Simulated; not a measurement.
# ZnO: anisotropic transport of holes

Zincite (ZnO) in the hexagonal space group P6₃mc, with a = 3.249 Å and c = 5.206 Å. The plot compares the c axis with directions perpendicular to it, at 300 K. The bands were computed in the unnamed code with r²SCAN on 18 × 18 × 8 k-points. Transport follows from them with one relaxation time τ for all states and with bands that stay as they are when carriers are added. The cell is the measured one.

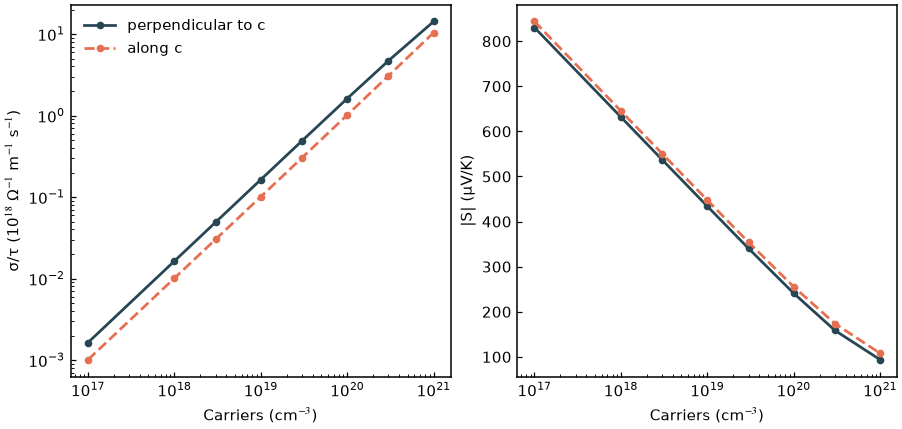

At 10²⁰ holes per cm³ σ/τ is 1.6 times as large perpendicular to c as along it, while |S| differs by 14 µV/K (241 perpendicular to c, 255 along it). The ratio is that of σ/τ; a relaxation time that depends on direction would change it.

Wall times in the study that this comes from, which may hold more runs than are used here (unnamed code, r2SCAN, ZnO, 4 atoms, k-mesh 9×9×6, cutoff 500 eV), all on 4 threads of Arm Neoverse V2, shared host:

| run | dense mesh | wall time |
| --- | --- | --- |
| SCF | – | 3.6 s |
| SCF, dense-mesh levels and bands, from a saved state | 18×18×8 | 12 s |
| SCF and states at listed k-points, from a saved state | – | 7 s |
